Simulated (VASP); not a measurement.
# GaGeTe: crystal structure

GaGeTe, trigonal, space group R3̄m (No. 166); a = 4.122 Å and c = 36.483 Å. This is the relaxed structure, by PBE in VASP.

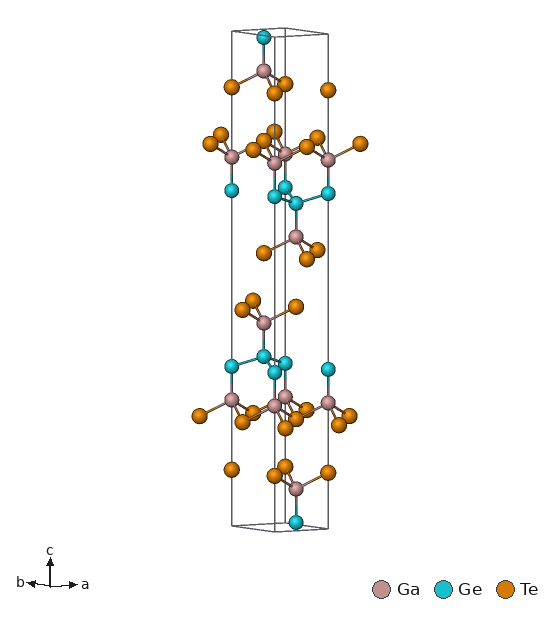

The frame is the conventional cell. Atoms beyond the cell are drawn where they complete the neighbours of those inside.

**How many Ge or Te atoms surround each Ga, and how far away?** Three Te and one Ge, one at 2.47 Å and three at 2.70 Å.

**And seen from Ge: to which atoms is it bound?** To one Ga and three Ge.

**And seen from Te: to which atoms is it bound?** To three Ga.

Run time: 9.8 min on 8 MPI ranks of Intel Xeon Platinum 8259CL at 2.50GHz (Skylake/Cascade Lake), shared host (VASP, cell relaxation, PBE, GaGeTe, 6 atoms, k-mesh 6×6×6, cutoff 450 eV).
